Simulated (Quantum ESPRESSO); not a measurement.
The N K edge of atom 1 in Li2HN (Imm2), with 1 H at 1.03 Å, 2 Li at 2.11 Å, 4 Li at 2.14 Å and 2 Li at 2.54 Å (9-fold, site symmetry mm2), was computed in 2 ways: full core hole (charged cell) and no core hole. Program and functional: Quantum ESPRESSO XSpectra, PBEsol, Lorentzian half width 0.3 eV up to 4 eV, rising linearly to 2.5 eV at 25 eV; cells of 4 and 16 atoms (the run without a hole in the smaller).

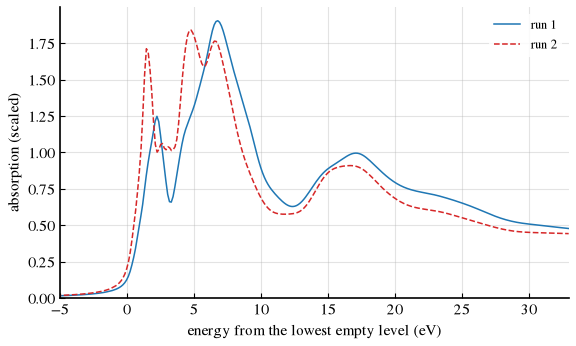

Each run is counted from its own lowest empty level or Fermi level and scaled to a mean of 1 over its first 20 eV. (XSpectra's own axis starts at xe0, in the gap; it has been shifted.)

Q: Which run is which?

Run 1: no core hole (area from −2 to 6 eV 5.8, main maxima 2.3 eV (1.25), 6.8 eV (1.90) and 17.1 eV (1.00)). Run 2: full core hole (charged cell) (area from −2 to 6 eV 7.6, main maxima 1.5 eV (1.71), 2.7 eV (1.06), 4.8 eV (1.84) and 6.5 eV (1.76)). With each curve scaled to its own mean, the area from −2 to 6 eV with the hole is 7.6 against 5.8, and the centre of weight from −1 to 20 eV moves by -0.8 eV: the hole pulls the absorber's empty states down.

Wall times in the study that this comes from, which may hold more runs than are used here (PBEsol, Li2HN, cutoff 50 Ry), on shared hosts:

| program | run | atoms | k-mesh | core hole | hardware | wall time |
| --- | --- | --- | --- | --- | --- | --- |
| Quantum ESPRESSO's pw.x | SCF | 4 | 11×11×11 | – | 4 MPI ranks of Intel Xeon 6975P-C (Granite Rapids) | 7.9 s |
| Quantum ESPRESSO's xspectra.x | a stored spectrum broadened anew | 4 | 9×9×9 | – | 1 thread of Intel Xeon 6975P-C (Granite Rapids) | 17 s |
| Quantum ESPRESSO's pw.x | SCF | 16 | 4×4×4 | FCH | 4 MPI ranks of Intel Xeon 6975P-C (Granite Rapids) | 15 s |
| Quantum ESPRESSO's xspectra.x | a stored spectrum broadened anew | 16 | 5×5×5 | FCH | 1 thread of Intel Xeon 6975P-C (Granite Rapids) | 5.3 s |

Each time is that of one step. Some steps read the files of earlier runs, which need not all be listed here.

[Hosts, paths, dates, database ids (printed as entryN), source tags and the programs' standing remarks are cut or masked in the printed files.]

[Lists of maxima count a maximum above −3 eV only where it reaches 4 % of the highest in the window and stands out from its surroundings by 2 % of it (1.5 % where it reaches 55 %); shoulders and weaker maxima are passed over, and of the rest the first, up to two pre-edge ones and the few strongest are named.]

[This study's Quantum ESPRESSO runs used version 7.5.]
